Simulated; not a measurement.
# Gd₅Br₈: density of states by spin

Gd₅Br₈ in the monoclinic space group C2/m, with a = 19.910 Å, b = 3.884 Å, c = 13.553 Å and β = 129.8°. Calculated with the PBE+U functional (a plane-wave cutoff of 420 eV and 6 × 6 × 2 k-points); the density of states was taken on 10 × 10 × 4 k-points. An effective U acts on Gd f (6 eV). Moments: Gd 7.4 and 7.2 μB, all in one direction; whether another order lies lower isn't shown here.

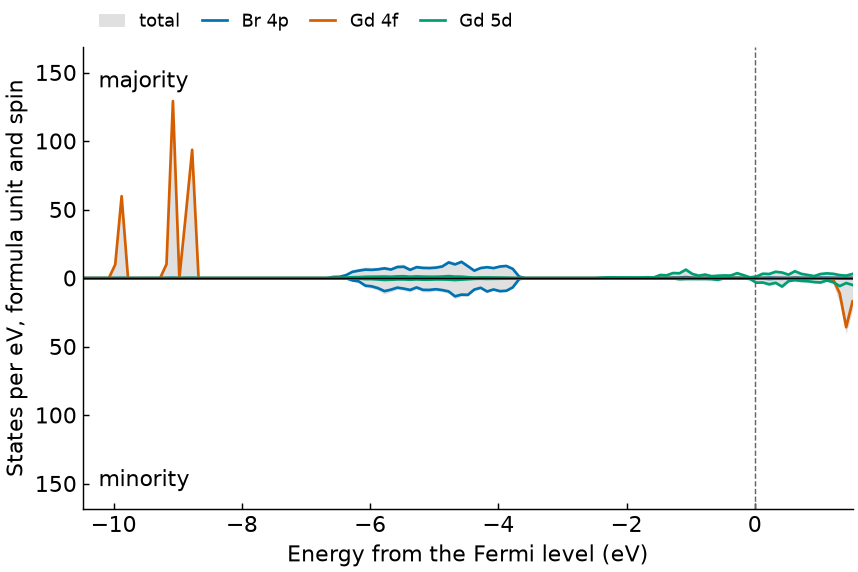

Filled majority states outnumber filled minority ones by 39.52 per formula unit: that is the net spin moment in μB. At the Fermi level the two spins have 1.2 (majority) and 2.9 (minority) states per eV and formula unit. Minority states prevail there.

The run (SCF, bands and DOS, PBE+U, spin-polarised, Gd5Br8, 13 atoms, k-mesh 6×6×2, cutoff 420 eV, dense mesh 10×10×4) took 2.6 min on 4 threads of AMD EPYC 9R45 (Zen 5), shared host.
